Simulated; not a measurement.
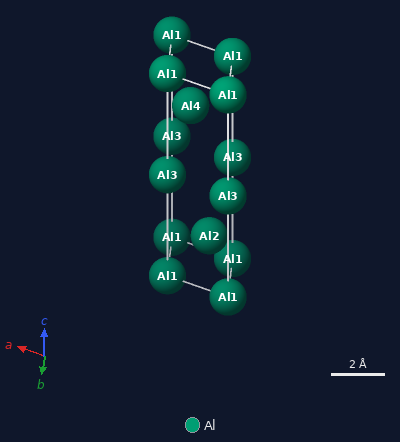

Fig. 1: The structure (spheres-only view of the cell of the calculation, seen at an oblique angle; atoms are numbered from 1 in the order of the input).

**Single-point calculation of Al**

System: Al (4 atoms in the cell).
Method: DFT LDA+D3(BJ), scalar-relativistic, plane waves, PAW, PAW set soft_1, no spin polarisation.

The structure derives from a Materials Project entry. Figures and captions count atoms from 1; the log counts them from 0 in places.

Log
```
Warning: [file] the record states the generating functional pbe (its physics header spells it `PBE`), which answers neither for hamiltonian.xc's functional nor for the lda family's — results may be inconsistent (PPs are generated against a specific XC)
Warning: the engine holds no damping parameters fitted to this dispersion correction and functional, so the run takes those fitted to pbe (hamiltonian.dispersion, under Limitations)
Engine: dft, aarch64-unknown-linux-gnu
Pseudopotentials: kind: paw
Pseudopotential: Al, paw, valence charge 3, recommended cutoff 420 eV (normal), [file]
Functional definition: SPW92
  exchange = slater_x
  correlation = pw_c
Crystal: 4 atoms, lattice volume = 60.728 Å³
Basis set: ecut = 420 eV, 1195 PW (Γ)
Bands: 10, of which v1, the nominal top of the filled ones, is band 6 counted from 1 (5 counted from 0)
Symmetry: 6 space group operations
Space group: P3m1 (ITA 156), of the structure as read, at distance tolerance 3.9e-5 Å
k-points: 202 of 1944 (time reversal used)
Non-local potential: Al, projectors of the file, l = 0: 2, l = 1: 2, l = 2: 1
PAW form: soft (Blöchl's): semilocal exchange-correlation on the pseudo side does not see the compensation charge
PAW frozen core: Al, regenerated for the run's functional, and the local potential with it (the file was generated under x = pbe(κ = 0.804, μ = 0.2195149727645171), c = pbe(β = 0.06672455060314922))
PAW one-centre angular grid: Al, 110 points (default); XC on 64 Gauss nodes
Initial density: superposition of atomic densities (chi_scale 0.1, normalization cell)
Initial wavefunctions: pseudopotential atomic-orbital guess
Functional: x = slater, c = lda
SCF iter   1: F=—  HF=-2052.879718 eV  |F-HF|=—  |Δ(HF+E_count)|=         —  Δρ=2.96e-2  dr2=2.23e0  ethr=3.10e-3  ⟨swp⟩=6.5  Hψ=16378  notcnv=0
preconditioner: auto → none  [metal: Δε(μ)=0.025 eV  Ē_g=7.701 eV  σ=0.150 eV  W_gap=0.09  n_scr=6 (ndim 8)  ℏωp=16.5 eV  f_vac=0.000  D(μ)=1.41/eV (n_scr^D=4)  sad-step TF]
SCF iter   2: F=—  HF=-2052.554760 eV  |F-HF|=—  |Δ(HF+E_count)|=   3.25e-1  Δρ=1.93e-2  dr2=1.21e0  ethr=3.10e-3  ⟨swp⟩=1.0  Hψ=3648  notcnv=0  defer=3
SCF iter   3: F=—  HF=-2052.422238 eV  |F-HF|=—  |Δ(HF+E_count)|=   1.33e-1  Δρ=9.43e-3  dr2=8.95e-1  ethr=3.10e-3  ⟨swp⟩=2.8  Hψ=3997  notcnv=0  defer=21
SCF iter   4: F=—  HF=-2052.334682 eV  |F-HF|=—  |Δ(HF+E_count)|=   8.76e-2  Δρ=1.97e-3  dr2=2.82e-2  ethr=3.10e-3  ⟨swp⟩=1.5  Hψ=3498  notcnv=0  defer=37
SCF iter   5: F=—  HF=-2052.333684 eV  |F-HF|=—  |Δ(HF+E_count)|=   9.98e-4  Δρ=1.31e-3  dr2=1.62e-2  ethr=2.35e-4  ⟨swp⟩=1.6  Hψ=2503  notcnv=0  defer=54
SCF iter   6: F=—  HF=-2052.332155 eV  |F-HF|=—  |Δ(HF+E_count)|=   1.53e-3  Δρ=3.26e-4  dr2=7.44e-5  ethr=1.35e-4  ⟨swp⟩=1.3  Hψ=2141  notcnv=0  defer=56
SCF iter   7: F=—  HF=-2052.332151 eV  |F-HF|=—  |Δ(HF+E_count)|=   4.09e-6  Δρ=9.85e-5  dr2=3.43e-6  ethr=6.20e-7  ⟨swp⟩=2.1  Hψ=2884  notcnv=0  defer=57
SCF iter   8: F=—  HF=-2052.332153 eV  |F-HF|=—  |Δ(HF+E_count)|=   1.83e-6  Δρ=2.65e-5  dr2=3.79e-7  ethr=2.86e-8  ⟨swp⟩=2.0  Hψ=2950  notcnv=0  defer=57
SCF iter   9: F=-2052.332153 eV  HF=-2052.332153 eV  |F-HF|=3.33e-8  |Δ(HF+E_count)|=   8.29e-8  Δρ=5.29e-6  dr2=3.76e-8  ethr=8.33e-10  ⟨swp⟩=9.5  Hψ=14110  notcnv=0
SCF 1 converged in 9 iterations: F = -2052.332153 eV  dr2 = 3.76e-8
  greatest PAW one-centre occupation: 0.476 electrons in one spin orbital (limit 2), on the Al atom at site 0 (counted from 0), in its partial waves of l = 0
SCF converged after 9 iterations
Free energy (F): -2052.332153 eV
Harris-Foulkes:  -2052.332153 eV  (|F-HF|=3.33e-8)
Internal energy: -2052.316904 eV  (E = F + TS)
E sigma→0 (E₀):  -2052.324529 eV
Entropy (-TS):   -0.015249 eV (-3.812 meV/atom)
Fermi energy:    8.557200 eV
--- Per-component energies (eV) ---
  E_band       = 46.798229
  E_kinetic    = 96.808633
  E_local      = 32.423359  (includes V_loc(G=0)·N_el)
  E_nonlocal   = 44.421710
  E_hartree    = 5.388076
  E_xc         = -152.477837
  E_vxc        = -121.512036  (∫ρ·V_xc dr)
  E_paw        = -1781.751934  (= ΣΔE_a)
  E_vpaw       = -16.118825  (= ΣTr[D̂ρ^β])
  E_aug_tail   = -0.000017  (compensation charges beyond the density's cutoff)
  E_ewald      = -295.882228
  E_disp       = -1.469534  (pairwise vdW)
  E_core_change = 0.222866  (= ΣΔE_core)
  E_smearing   = -0.015249  (= −TS)
  E_closure    = 0.000000  (closes the sum)
  Σ components = -2052.332153   (vs F -2052.332153, Δ=0.00e0)
--- Forces (eV/Å), atoms counted from 1 ---
  atom   1  Al    -0.00000000     0.00000000    -2.40201564
  atom   2  Al     0.00000000    -0.00000000     3.03301572
  atom   3  Al    -0.00000000     0.00000000    -0.66813856
  atom   4  Al    -0.00000000    -0.00000000     0.03711771
  max |Σ_I F_I| component: 2.08e-5 eV/Å
--- Stress (GPa, compression-positive) ---
        3.010082      -0.000000       0.000000
       -0.000000       3.010082      -0.000000
        0.000000      -0.000000       7.690578
  P = ⅓ Tr σ = 4.5702 GPa (45.702 kbar)
--- Band table (eV; the first three rows and the last of 202) ---
  k-point 0: bands = ["-3.3618", "-1.7940", "-0.7395", "3.8639", "4.0035", "11.8895", "12.3257", "19.2140", "19.2140", "19.4756"]
  k-point 1: bands = ["-3.3338", "-1.9723", "-0.4549", "2.8725", "5.0866", "10.5476", "13.7314", "19.2221", "19.2221", "19.4895"]
  k-point 2: bands = ["-3.2673", "-2.2373", "0.1328", "1.9277", "6.3155", "9.0873", "15.3820", "18.7497", "19.2389", "19.2389"]
  k-point 201: bands = ["4.8618", "4.8970", "4.9322", "5.5859", "5.8846", "5.9272", "8.3593", "8.4776", "8.9573", "9.6459"]
```

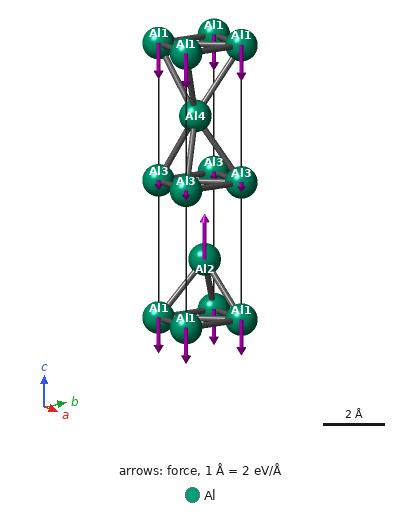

Fig. 2: Forces on the atoms as pink arrows (ball-and-stick view of the cell of the calculation, seen slightly off an axis; atoms are numbered from 1 in the order of the input); the smallest are left out. The largest act on Al2 (3.03 eV/Å); Al1 (2.40 eV/Å). The geometry is not a stationary point of this energy.

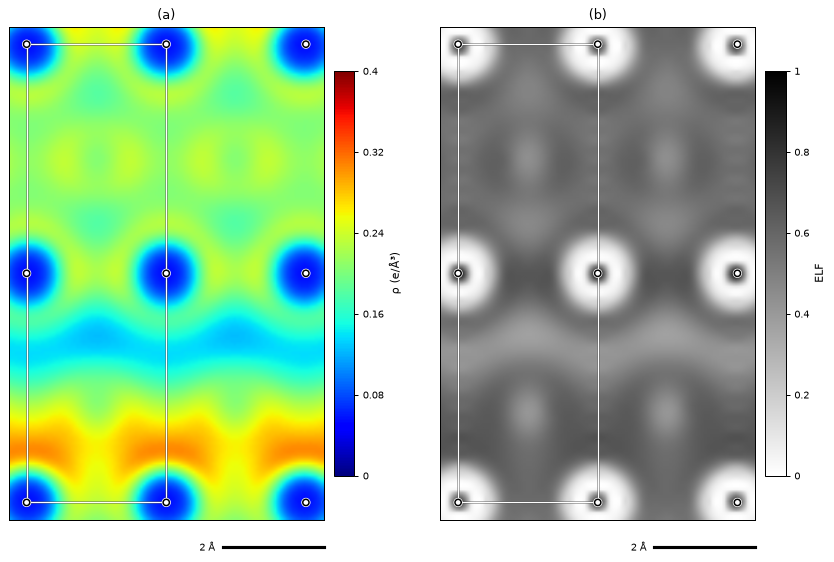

Fig. 3: (a) valence electron density; (b) ELF on the (100) plane of the conventional cell. Circles mark the nuclei in the plane (Al). Atoms in the plane: Al. Al–Al (2.77 Å): the density is about 0.23 e/Å³ at the midpoint; the ELF is about 0.60 at the midpoint, which marks metallic bonding. Away from the nuclei the density in this plane falls to 0.12 e/Å³ at its lowest. Core electrons are frozen (PAW), so the fields are smoothed inside the atomic spheres.

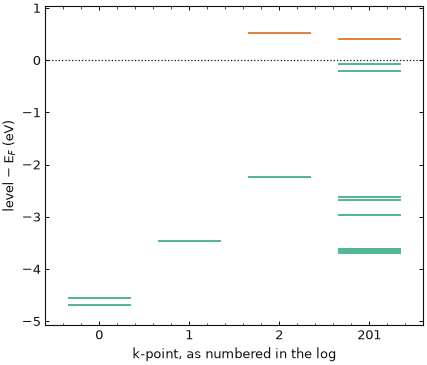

Fig. 4: Kohn–Sham levels near the Fermi level (dotted) at the few k-points that the log prints; levels within 0.02 eV of each other stand side by side. The system is metallic on the full mesh.

This output came from the following input.

Input file
```yaml
crystal:
  lattice:
    - [2.7749349731, 0.0, 0.0]
    - [-1.3874674866, 2.4031641806, 0.0]
    - [0.0, 0.0, 9.1065785902]
  atoms:
    - { symbol: Al, position: [0.0, 0.0, 0.0] }
    - { symbol: Al, position: [0.3333333333, 0.6666666667, 0.2045383597] }
    - { symbol: Al, position: [0.0, 0.0, 0.5] }
    - { symbol: Al, position: [0.6666666667, 0.3333333333, 0.75] }
basis:
  ecutwfc: 420
kpoints:
  mp_grid: { grid: [18, 18, 6] }
hamiltonian:
  xc: lda
  pseudopotentials: { kind: paw, paw: { folder: soft_1 } }
  dispersion: d3bj
scf:
  occupations: { method: gaussian, width: 0.15 }
output:
  forces: true
  stress: true
  eigenvalues: true
  write_density: true
  write_potential: true
  elf: true
  volumetric_format: npy
```

Launched with:
```bash
dft run input.yaml --threads 4 --pin off --max-ram 8192MiB --backend cpu --events-out ev --progress --plain --runs-dir out
```

Results in brief

- outcome: converged
- space group (tolerance 0.01 Å): P3m1 (156)
- electrons treated: 12
- free energy: −2052.3322 eV
- Fermi energy: 8.557 eV
- gap on the k-point mesh: none (metallic)
- pressure: 4.57 GPa
- largest force (length of the vector): 3.033 eV/Å
- hardware: 4 threads of Arm Neoverse V1, 24 GiB of memory available, shared host
- wall time: 5.5 s (CPU time 21 s)
- peak memory: 0.46 GiB

Notes on the run: the PAW datasets were made with another functional; the dispersion correction has no parameters fitted for this combination and takes those fitted for PBE.
